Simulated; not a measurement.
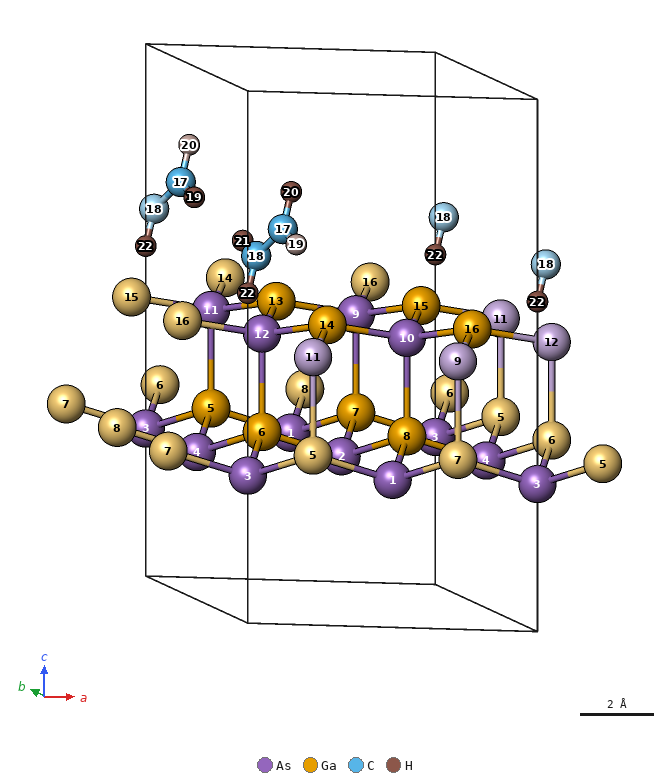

*The starting structure (ball-and-stick view of the cell of the calculation, with the vacuum cut short, seen slightly off an axis; neighbours outside the cell are drawn fainter; atoms are numbered from 1 in the order of the input). An atom can appear more than once, as a periodic image.*

## Geometry relaxation, with input and output: Ga4As4H2C (part 1 of 3)

System: Ga4As4H2C (slab, 22 atoms in the cell).
Method: DFT PBE, scalar-relativistic, plane waves, PAW, no spin polarisation.

The structure derives from an entry of the Crystallography Open Database. The input holds or restrains some coordinates. Forces given for the steps count only the free coordinates. It belongs to a series of runs on one base structure; here: 1 C2H4 a cell, tilted, over a hollow As-Ga site. Figures and captions count atoms from 1; the log counts them from 0 in places.

## Output
```
Engine: dft, x86_64-unknown-linux-gnu
Pseudopotentials: kind: paw
Pseudopotential: As, paw, valence charge 15, recommended cutoff 420 eV (normal), As.paw
Pseudopotential: Ga, paw, valence charge 13, recommended cutoff 420 eV (normal), Ga.paw
Pseudopotential: C, paw, valence charge 4, recommended cutoff 420 eV (normal), C.paw
Pseudopotential: H, paw, valence charge 1, recommended cutoff 420 eV (normal), H.paw
Functional definition: PBE
  parameter kappa = 0.804
  parameter beta = 0.06672455060314922
  exchange = pbe_x(kappa = kappa, mu = beta*pi^2/3)
  correlation = pbe_c(beta = beta)
Crystal: 22 atoms, lattice volume = 1427.194 Å³
Basis set: ecut = 420 eV, 27893 PW (Γ), exchange–correlation on 120×120×360 points (8 copies of the dense FFT grid, shifted against one another)
Bands: 142, of which v1, the nominal top of the filled ones, is band 118 counted from 1 (117 counted from 0)
Symmetry: 1 space group operations
Space group: P1 (ITA 1), of the structure as read, at distance tolerance 1.1e-4 Å
k-points: 4
Non-local potential: As, projectors of the file, l = 0: 2, l = 1: 2, l = 2: 3, l = 3: 1
Non-local potential: Ga, projectors of the file, l = 0: 2, l = 1: 2, l = 2: 3, l = 3: 1
Non-local potential: C, projectors of the file, l = 0: 2, l = 1: 2, l = 2: 1
Non-local potential: H, projectors of the file, l = 0: 2, l = 1: 1
PAW form: soft (Blöchl's): semilocal exchange-correlation on the pseudo side does not see the compensation charge
PAW one-centre angular grid: As, 590 points (default); XC on 64 Gauss nodes
PAW one-centre angular grid: Ga, 590 points (default); XC on 64 Gauss nodes
PAW one-centre angular grid: C, 110 points (default); XC on 64 Gauss nodes
PAW one-centre angular grid: H, 110 points (default); XC on 64 Gauss nodes
Initial density: superposition of atomic densities (neutral atoms: chi_scale 0, normalization atom), corrected by the library's trained network
Initial wavefunctions: pseudopotential atomic-orbital guess
Functional: x = pbe(κ = 0.804, μ = 0.2195149727645171), c = pbe(β = 0.06672455060314922)
SCF iter   1: F=—  HF=-69677.415759 eV  |F-HF|=—  |Δ(HF+E_count)|=         —  Δρ=1.73e-3  dr2=4.36e-1  ethr=1.77e-3  p=0.480 e·Å  D=6.09e-2 V/Å  ΔV_dip=-1.52 eV  dr2_dipole=1.83e-1  V_vac-E_F(+/−)=3.89/5.41 eV  ⟨swp⟩=6.0  Hψ=2177  notcnv=0  defer=30
efield: sawtooth ramp at fractional position 0.9594 (placed from the atoms, in the widest stretch of the axis that holds none; the zero of the levels goes with the place), width 0.0400; the density the first Hamiltonian is built on has a dipole p = 0.480 e·Å; the dipole correction subtracts the counter field D = 6.09e-2 V/Å, which shifts the + side's vacuum level by -1.52 eV against the − side's; the planar-averaged density in the ramp window peaks in size at 1.8e-5 e/Å³
preconditioner: auto → LDOS  [insulator: Δε(μ)=0.757 eV  Ē_g=13.514 eV  σ=0.050 eV  W_gap=0.52  n_scr=214 (ndim 8)  ℏωp=12.3 eV  f_vac=0.665  D(μ)=12.66/eV (n_scr^D=52)  ε∞_Penn≈1.8  β→1.0]
SCF iter   2: F=—  HF=-69677.540225 eV  |F-HF|=—  |Δ(HF+E_count)|=   1.24e-1  Δρ=3.41e-3  dr2=1.12e0  ethr=1.85e-4  p=1.043 e·Å  D=1.32e-1 V/Å  ΔV_dip=-3.30 eV  dr2_dipole=3.30e-1  V_vac-E_F(+/−)=2.26/5.56 eV  ⟨swp⟩=3.2  Hψ=1069  notcnv=0  defer=65  recentre
SCF iter   3: F=—  HF=-69677.354492 eV  |F-HF|=—  |Δ(HF+E_count)|=   1.86e-1  Δρ=6.49e-4  dr2=5.40e-2  ethr=1.85e-4  p=0.680 e·Å  D=8.62e-2 V/Å  ΔV_dip=-2.15 eV  dr2_dipole=2.00e-2  V_vac-E_F(+/−)=3.32/5.47 eV  ⟨swp⟩=3.0  Hψ=1021  notcnv=0  defer=67
SCF iter   4: F=—  HF=-69677.349581 eV  |F-HF|=—  |Δ(HF+E_count)|=   4.91e-3  Δρ=1.76e-4  dr2=1.30e-3  ethr=2.29e-5  p=0.765 e·Å  D=9.70e-2 V/Å  ΔV_dip=-2.42 eV  dr2_dipole=5.74e-5  V_vac-E_F(+/−)=3.05/5.47 eV  ⟨swp⟩=2.0  Hψ=741  notcnv=0  defer=67
SCF iter   5: F=—  HF=-69677.349858 eV  |F-HF|=—  |Δ(HF+E_count)|=   2.77e-4  Δρ=7.65e-5  dr2=1.90e-4  ethr=5.51e-7  p=0.771 e·Å  D=9.77e-2 V/Å  ΔV_dip=-2.44 eV  dr2_dipole=1.11e-6  V_vac-E_F(+/−)=3.03/5.47 eV  ⟨swp⟩=2.0  Hψ=814  notcnv=0  defer=67
SCF iter   6: F=-69677.349840 eV  HF=-69677.349849 eV  |F-HF|=9.72e-6  |Δ(HF+E_count)|=   8.83e-6  Δρ=3.57e-5  dr2=3.50e-5  ethr=1.69e-8  p=0.771 e·Å  D=9.78e-2 V/Å  ΔV_dip=-2.44 eV  dr2_dipole=1.60e-7  V_vac-E_F(+/−)=3.03/5.47 eV  ⟨swp⟩=23.5  Hψ=5656  notcnv=0
SCF 1 converged in 6 iterations: F = -69677.349840 eV  dr2 = 3.50e-5
  greatest PAW one-centre occupation: 0.999 electrons in one spin orbital (limit 2), on the As atom at site 0 (counted from 0), in its partial waves of l = 2
relax step   1: F+E_penalty+E_count = -69677.34983955 eV  Δ(F+E_penalty+E_count) = +0.000e0 eV  max|allowed force component| = 6.351e-1 eV/Å  Δτ_max = 0.0000 Å  (6 SCF iters, dr2 threshold 4.00e-5 eV, accepted)
Initial density: handed on by an earlier stage of this run
Initial wavefunctions: those handed on with the density
iter 1 solved again at ethr=2.57e-4 eV; its pass at ethr=3.10e-3 eV (dr2=6.05e-1 eV) is discarded
SCF iter   1: F=—  HF=-69677.737681 eV  |F-HF|=—  |Δ(HF+E_count)|=         —  Δρ=8.92e-3  dr2=6.14e-1  ethr=2.57e-4  p=0.771 e·Å  D=9.78e-2 V/Å  ΔV_dip=-2.44 eV  dr2_dipole=1.03e-3  V_vac-E_F(+/−)=3.04/5.48 eV  ⟨swp⟩=1.5  Hψ=1935  notcnv=0  defer=67
efield: sawtooth ramp at fractional position 0.9594 (handed on by an earlier solve), width 0.0400; the density the first Hamiltonian is built on has a dipole p = 0.771 e·Å; the dipole correction subtracts the counter field D = 9.78e-2 V/Å, which shifts the + side's vacuum level by -2.44 eV against the − side's; the planar-averaged density in the ramp window peaks in size at 3.3e-6 e/Å³
preconditioner: auto → LDOS  [metal: Δε(μ)=0.001 eV  Ē_g=13.402 eV  σ=0.050 eV  W_gap=0.02  n_scr=214 (ndim 8)  ℏωp=12.3 eV  f_vac=0.665  D(μ)=11.28/eV (n_scr^D=50)  β→1.0]
SCF iter   2: F=—  HF=-69677.800522 eV  |F-HF|=—  |Δ(HF+E_count)|=   6.28e-2  Δρ=4.59e-3  dr2=7.07e-1  ethr=2.57e-4  p=0.671 e·Å  D=8.51e-2 V/Å  ΔV_dip=-2.12 eV  dr2_dipole=1.59e-3  V_vac-E_F(+/−)=3.37/5.49 eV  ⟨swp⟩=4.0  Hψ=987  notcnv=0  defer=67
SCF iter   3: F=—  HF=-69677.652690 eV  |F-HF|=—  |Δ(HF+E_count)|=   1.48e-1  Δρ=2.59e-3  dr2=1.52e-1  ethr=2.57e-4  p=0.753 e·Å  D=9.55e-2 V/Å  ΔV_dip=-2.38 eV  dr2_dipole=1.80e-4  V_vac-E_F(+/−)=3.11/5.49 eV  ⟨swp⟩=3.0  Hψ=1134  notcnv=0  defer=67
SCF iter   4: F=—  HF=-69677.620553 eV  |F-HF|=—  |Δ(HF+E_count)|=   3.21e-2  Δρ=4.15e-4  dr2=4.16e-3  ethr=6.46e-5  p=0.754 e·Å  D=9.56e-2 V/Å  ΔV_dip=-2.39 eV  dr2_dipole=1.41e-4  V_vac-E_F(+/−)=3.10/5.48 eV  ⟨swp⟩=2.0  Hψ=842  notcnv=0  defer=67
SCF iter   5: F=—  HF=-69677.619933 eV  |F-HF|=—  |Δ(HF+E_count)|=   6.21e-4  Δρ=1.36e-4  dr2=3.82e-4  ethr=1.76e-6  p=0.759 e·Å  D=9.62e-2 V/Å  ΔV_dip=-2.40 eV  dr2_dipole=3.42e-5  V_vac-E_F(+/−)=3.08/5.48 eV  ⟨swp⟩=2.0  Hψ=879  notcnv=0  defer=67
SCF iter   6: F=-69677.619891 eV  HF=-69677.619891 eV  |F-HF|=2.24e-7  |Δ(HF+E_count)|=   4.16e-5  Δρ=3.75e-5  dr2=2.13e-5  ethr=1.07e-8  p=0.756 e·Å  D=9.58e-2 V/Å  ΔV_dip=-2.39 eV  dr2_dipole=4.90e-8  V_vac-E_F(+/−)=3.09/5.48 eV  ⟨swp⟩=22.8  Hψ=5529  notcnv=0
SCF 2 converged in 6 iterations: F = -69677.619891 eV  dr2 = 2.13e-5
relax step   2: F+E_penalty+E_count = -69677.61989135 eV  Δ(F+E_penalty+E_count) = -2.701e-1 eV  max|allowed force component| = 3.407e-1 eV/Å  Δτ_max = 0.1949 Å  (6 SCF iters, dr2 threshold 2.52e-5 eV, accepted)
[... from here on the SCF iterations and repeated set-up lines of each step are left out, up to the last step ...]
SCF 3 converged in 9 iterations: F = -69677.736863 eV  dr2 = 1.44e-6
relax step   3: F+E_penalty+E_count = -69677.73686262 eV  Δ(F+E_penalty+E_count) = -1.170e-1 eV  max|allowed force component| = 2.511e-1 eV/Å  Δτ_max = 0.1928 Å  (9 SCF iters, dr2 threshold 7.25e-6 eV, accepted)
SCF 4 converged in 7 iterations: F = -69677.821294 eV  dr2 = 5.20e-6
relax step   4: F+E_penalty+E_count = -69677.82129391 eV  Δ(F+E_penalty+E_count) = -8.443e-2 eV  max|allowed force component| = 2.071e-1 eV/Å  Δτ_max = 0.1953 Å  (7 SCF iters, dr2 threshold 1.81e-5 eV, accepted)
SCF 5 converged in 7 iterations: F = -69677.886766 eV  dr2 = 4.04e-6
relax step   5: F+E_penalty+E_count = -69677.88676578 eV  Δ(F+E_penalty+E_count) = -6.547e-2 eV  max|allowed force component| = 1.005e-1 eV/Å  Δτ_max = 0.2000 Å  (7 SCF iters, dr2 threshold 2.33e-5 eV, accepted)
SCF 6 converged in 8 iterations: F = -69677.926809 eV  dr2 = 1.24e-6
relax step   6: F+E_penalty+E_count = -69677.92680876 eV  Δ(F+E_penalty+E_count) = -4.004e-2 eV  max|allowed force component| = 5.936e-2 eV/Å  Δτ_max = 0.2000 Å  (8 SCF iters, dr2 threshold 2.38e-6 eV, accepted)
SCF 7 converged in 11 iterations: F = -69677.951723 eV  dr2 = 2.47e-8
relax step   7: F+E_penalty+E_count = -69677.95172251 eV  Δ(F+E_penalty+E_count) = -2.491e-2 eV  max|allowed force component| = 1.211e-1 eV/Å  Δτ_max = 0.1949 Å  (11 SCF iters, accepted)
SCF 8 converged in 9 iterations: F = -69677.967885 eV  dr2 = 4.09e-7
relax step   8: F+E_penalty+E_count = -69677.96788508 eV  Δ(F+E_penalty+E_count) = -1.616e-2 eV  max|allowed force component| = 1.083e-1 eV/Å  Δτ_max = 0.1911 Å  (9 SCF iters, dr2 threshold 5.12e-6 eV, accepted)
SCF 9 converged in 9 iterations: F = -69677.978363 eV  dr2 = 8.01e-7
relax step   9: F+E_penalty+E_count = -69677.97836341 eV  Δ(F+E_penalty+E_count) = -1.048e-2 eV  max|allowed force component| = 1.429e-1 eV/Å  Δτ_max = 0.1949 Å  (9 SCF iters, dr2 threshold 9.38e-6 eV, accepted)
SCF 10 converged in 6 iterations: F = -69677.980043 eV  dr2 = 1.46e-5
relax step  10: F+E_penalty+E_count = -69677.98004272 eV  Δ(F+E_penalty+E_count) = -1.679e-3 eV  max|allowed force component| = 1.851e-1 eV/Å  Δτ_max = 0.1950 Å  (6 SCF iters, dr2 threshold 1.63e-5 eV, accepted)
SCF 11 converged in 6 iterations: F = -69677.985451 eV  dr2 = 5.59e-6
relax step  11: F+E_penalty+E_count = -69677.98545102 eV  Δ(F+E_penalty+E_count) = -5.408e-3 eV  max|allowed force component| = 8.007e-2 eV/Å  Δτ_max = 0.0930 Å  (6 SCF iters, dr2 threshold 3.42e-5 eV, accepted)
SCF 12 converged in 8 iterations: F = -69677.986572 eV  dr2 = 1.67e-8
relax step  12: F+E_penalty+E_count = -69677.98657176 eV  Δ(F+E_penalty+E_count) = -1.121e-3 eV  max|allowed force component| = 6.316e-2 eV/Å  Δτ_max = 0.0554 Å  (8 SCF iters, accepted)
SCF 13 converged in 8 iterations: F = -69677.987329 eV  dr2 = 1.65e-8
relax step  13: F+E_penalty+E_count = -69677.98732897 eV  Δ(F+E_penalty+E_count) = -7.572e-4 eV  max|allowed force component| = 7.189e-2 eV/Å  Δτ_max = 0.0666 Å  (8 SCF iters, accepted)
SCF 14 converged in 9 iterations: F = -69677.988244 eV  dr2 = 9.20e-9
relax step  14: F+E_penalty+E_count = -69677.98824388 eV  Δ(F+E_penalty+E_count) = -9.149e-4 eV  max|allowed force component| = 9.744e-2 eV/Å  Δτ_max = 0.1186 Å  (9 SCF iters, dr2 threshold 3.22e-6 eV, accepted)
SCF 15 converged in 7 iterations: F = -69677.988802 eV  dr2 = 2.63e-7
relax step  15: F+E_penalty+E_count = -69677.98880165 eV  Δ(F+E_penalty+E_count) = -5.578e-4 eV  max|allowed force component| = 7.717e-2 eV/Å  Δτ_max = 0.0775 Å  (7 SCF iters, dr2 threshold 9.49e-6 eV, accepted)
SCF 16 converged in 7 iterations: F = -69677.989633 eV  dr2 = 5.53e-7
relax step  16: F+E_penalty+E_count = -69677.98963337 eV  Δ(F+E_penalty+E_count) = -8.317e-4 eV  max|allowed force component| = 5.965e-2 eV/Å  Δτ_max = 0.1249 Å  (7 SCF iters, dr2 threshold 3.74e-6 eV, accepted)
SCF 17 converged in 9 iterations: F = -69677.990472 eV  dr2 = 7.99e-9
relax step  17: F+E_penalty+E_count = -69677.99047234 eV  Δ(F+E_penalty+E_count) = -8.390e-4 eV  max|allowed force component| = 1.191e-1 eV/Å  Δτ_max = 0.1559 Å  (9 SCF iters, dr2 threshold 2.13e-6 eV, accepted)
SCF 18 converged in 8 iterations: F = -69677.991370 eV  dr2 = 4.82e-8
relax step  18: F+E_penalty+E_count = -69677.99136952 eV  Δ(F+E_penalty+E_count) = -8.972e-4 eV  max|allowed force component| = 1.237e-1 eV/Å  Δτ_max = 0.1185 Å  (8 SCF iters, dr2 threshold 8.48e-6 eV, accepted)
SCF 19 converged in 6 iterations: F = -69677.993251 eV  dr2 = 1.27e-5
relax step  19: F+E_penalty+E_count = -69677.99325053 eV  Δ(F+E_penalty+E_count) = -1.881e-3 eV  max|allowed force component| = 1.036e-1 eV/Å  Δτ_max = 0.1945 Å  (6 SCF iters, dr2 threshold 1.53e-5 eV, accepted)
SCF 20 converged in 7 iterations: F = -69677.993179 eV  dr2 = 1.63e-6
relax step  20: F+E_penalty+E_count = -69677.99317945 eV  Δ(F+E_penalty+E_count) = +7.108e-5 eV  max|allowed force component| = 1.263e-1 eV/Å  Δτ_max = 0.1919 Å  (7 SCF iters, dr2 threshold 7.53e-6 eV, rejected (line search))
SCF 21 converged in 9 iterations: F = -69677.993258 eV  dr2 = 1.24e-8
relax step  21: F+E_penalty+E_count = -69677.99325785 eV  Δ(F+E_penalty+E_count) = -7.327e-6 eV  max|allowed force component| = 1.028e-1 eV/Å  Δτ_max = 0.0000 Å  (9 SCF iters, accepted)
SCF 22 converged in 7 iterations: F = -69677.993004 eV  dr2 = 1.63e-6
relax step  22: F+E_penalty+E_count = -69677.99300380 eV  Δ(F+E_penalty+E_count) = +2.541e-4 eV  max|allowed force component| = 1.259e-1 eV/Å  Δτ_max = 0.1932 Å  (7 SCF iters, dr2 threshold 7.41e-6 eV, rejected (line search))
SCF 23 converged in 8 iterations: F = -69677.994948 eV  dr2 = 2.61e-8
relax step  23: F+E_penalty+E_count = -69677.99494798 eV  Δ(F+E_penalty+E_count) = -1.690e-3 eV  max|allowed force component| = 4.674e-2 eV/Å  Δτ_max = 0.0952 Å  (8 SCF iters, accepted)
SCF 24 converged in 8 iterations: F = -69677.996425 eV  dr2 = 3.49e-8
relax step  24: F+E_penalty+E_count = -69677.99642530 eV  Δ(F+E_penalty+E_count) = -1.477e-3 eV  max|allowed force component| = 3.681e-2 eV/Å  Δτ_max = 0.0965 Å  (8 SCF iters, accepted)
SCF 25 converged in 8 iterations: F = -69677.998341 eV  dr2 = 9.50e-8
relax step  25: F+E_penalty+E_count = -69677.99834109 eV  Δ(F+E_penalty+E_count) = -1.916e-3 eV  max|allowed force component| = 5.229e-2 eV/Å  Δτ_max = 0.1471 Å  (8 SCF iters, accepted)
SCF 26 converged in 8 iterations: F = -69678.000537 eV  dr2 = 1.66e-7
relax step  26: F+E_penalty+E_count = -69678.00053690 eV  Δ(F+E_penalty+E_count) = -2.196e-3 eV  max|allowed force component| = 1.101e-1 eV/Å  Δτ_max = 0.1955 Å  (8 SCF iters, dr2 threshold 1.70e-6 eV, accepted)
SCF 27 converged in 6 iterations: F = -69678.002929 eV  dr2 = 1.06e-5
relax step  27: F+E_penalty+E_count = -69678.00292890 eV  Δ(F+E_penalty+E_count) = -2.392e-3 eV  max|allowed force component| = 1.591e-1 eV/Å  Δτ_max = 0.1942 Å  (6 SCF iters, dr2 threshold 1.21e-5 eV, accepted)
SCF 28 converged in 6 iterations: F = -69678.003991 eV  dr2 = 4.99e-6
relax step  28: F+E_penalty+E_count = -69678.00399115 eV  Δ(F+E_penalty+E_count) = -1.062e-3 eV  max|allowed force component| = 1.083e-1 eV/Å  Δτ_max = 0.0969 Å  (6 SCF iters, dr2 threshold 2.53e-5 eV, accepted)
SCF 29 converged in 6 iterations: F = -69678.005707 eV  dr2 = 1.50e-6
relax step  29: F+E_penalty+E_count = -69678.00570686 eV  Δ(F+E_penalty+E_count) = -1.716e-3 eV  max|allowed force component| = 1.383e-1 eV/Å  Δτ_max = 0.0993 Å  (6 SCF iters, dr2 threshold 5.43e-6 eV, accepted)
SCF 30 converged in 6 iterations: F = -69678.007865 eV  dr2 = 2.51e-6
relax step  30: F+E_penalty+E_count = -69678.00786511 eV  Δ(F+E_penalty+E_count) = -2.158e-3 eV  max|allowed force component| = 7.776e-2 eV/Å  Δτ_max = 0.1143 Å  (6 SCF iters, dr2 threshold 8.85e-6 eV, accepted)
SCF 31 converged in 9 iterations: F = -69678.010099 eV  dr2 = 1.23e-7
relax step  31: F+E_penalty+E_count = -69678.01009853 eV  Δ(F+E_penalty+E_count) = -2.233e-3 eV  max|allowed force component| = 5.754e-2 eV/Å  Δτ_max = 0.1917 Å  (9 SCF iters, dr2 threshold 1.91e-6 eV, accepted)
SCF 32 converged in 11 iterations: F = -69678.011200 eV  dr2 = 2.56e-8
relax step  32: F+E_penalty+E_count = -69678.01120028 eV  Δ(F+E_penalty+E_count) = -1.102e-3 eV  max|allowed force component| = 5.718e-2 eV/Å  Δτ_max = 0.1939 Å  (11 SCF iters, accepted)
SCF 33 converged in 6 iterations: F = -69678.011523 eV  dr2 = 1.51e-7
relax step  33: F+E_penalty+E_count = -69678.01152251 eV  Δ(F+E_penalty+E_count) = -3.222e-4 eV  max|allowed force component| = 2.128e-2 eV/Å  Δτ_max = 0.0157 Å  (6 SCF iters, dr2 threshold 1.79e-6 eV, accepted)
iter 1 solved again at ethr=6.39e-11 eV; its pass at ethr=3.10e-3 eV (dr2=1.51e-7 eV) is discarded
SCF iter   1: F=—  HF=-69678.011535 eV  |F-HF|=—  |Δ(HF+E_count)|=         —  Δρ=2.53e-6  dr2=1.51e-7  ethr=6.39e-11  p=0.752 e·Å  D=9.54e-2 V/Å  ΔV_dip=-2.38 eV  dr2_dipole=1.69e-12  V_vac-E_F(+/−)=3.09/5.47 eV  ⟨swp⟩=1.0  Hψ=1344  notcnv=0
efield: sawtooth ramp at fractional position 0.9594 (handed on by an earlier solve), width 0.0400; the density the first Hamiltonian is built on has a dipole p = 0.752 e·Å; the dipole correction subtracts the counter field D = 9.54e-2 V/Å, which shifts the + side's vacuum level by -2.38 eV against the − side's; the planar-averaged density in the ramp window peaks in size at 6.8e-6 e/Å³
preconditioner: auto → LDOS  [metal: Δε(μ)=0.000 eV  Ē_g=13.359 eV  σ=0.050 eV  W_gap=0.00  n_scr=214 (ndim 8)  ℏωp=12.3 eV  f_vac=0.655  D(μ)=11.28/eV (n_scr^D=50)  β→1.0]
SCF iter   2: F=—  HF=-69678.011523 eV  |F-HF|=—  |Δ(HF+E_count)|=   1.27e-5  Δρ=5.71e-6  dr2=7.33e-7  ethr=6.39e-11  p=0.752 e·Å  D=9.54e-2 V/Å  ΔV_dip=-2.38 eV  dr2_dipole=7.28e-12  V_vac-E_F(+/−)=3.09/5.47 eV  ⟨swp⟩=3.0  Hψ=889  notcnv=0
SCF iter   3: F=-69678.011523 eV  HF=-69678.011523 eV  |F-HF|=1.16e-10  |Δ(HF+E_count)|=   1.64e-7  Δρ=7.68e-7  dr2=1.77e-8  ethr=4.24e-11  p=0.752 e·Å  D=9.54e-2 V/Å  ΔV_dip=-2.38 eV  dr2_dipole=4.72e-14  V_vac-E_F(+/−)=3.09/5.47 eV  ⟨swp⟩=9.5  Hψ=3543  notcnv=0
SCF 34 converged in 3 iterations: F = -69678.011523 eV  dr2 = 1.77e-8
relax step  34: F+E_penalty+E_count = -69678.01152258 eV  Δ(F+E_penalty+E_count) = -7.452e-8 eV  max|allowed force component| = 2.131e-2 eV/Å  Δτ_max = 0.0000 Å  (3 SCF iters, accepted)
```

Timing: the PBE relaxation behind this (22 atoms in its input) took 6.8 min of wall time on 4 threads of Intel Xeon Platinum 8488C (Sapphire Rapids), with a peak memory of 4 GiB. Command: `dft run input.yaml --threads 4 --pin off --max-ram 10240MiB --backend cpu --events-out ev --progress --plain --runs-dir out`. The host was shared, so the time is rough. The program was a development build.
